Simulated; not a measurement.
# TiClO: crystal structure

TiClO (space group Pmmn, No. 59), a = 3.246 Å, b = 3.968 Å and c = 7.869 Å. Cell and atoms were relaxed with r²SCAN.

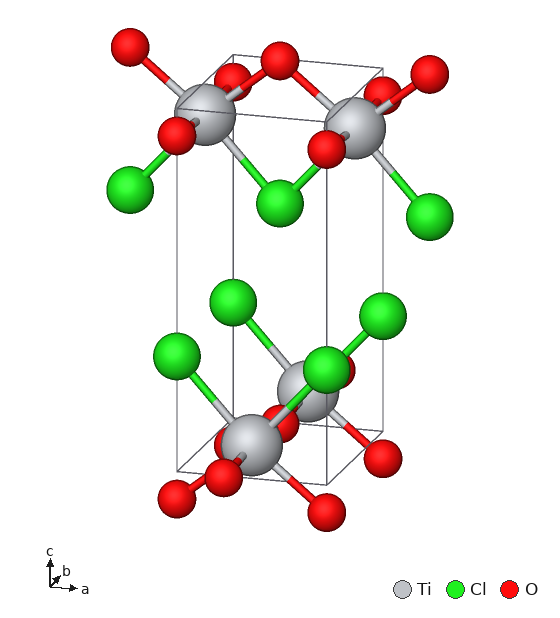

Thin lines mark the conventional cell. Atoms beyond the cell are drawn where they complete the neighbours of those inside.

**By how many Cl or O atoms is Ti surrounded, and in which shape?** Four O and two Cl, at the corners of a distorted octahedron, four at 1.99–2.09 Å and two at 2.41 Å.

**And seen from Cl: to which atoms is it bound?** To two Ti.

Cost of the run (cell relaxation, r2SCAN, TiClO, 6 atoms, k-mesh 8×7×4, cutoff 500 eV): 50 s of wall time on 4 threads of AMD EPYC 9B14 (Zen 4), shared host.
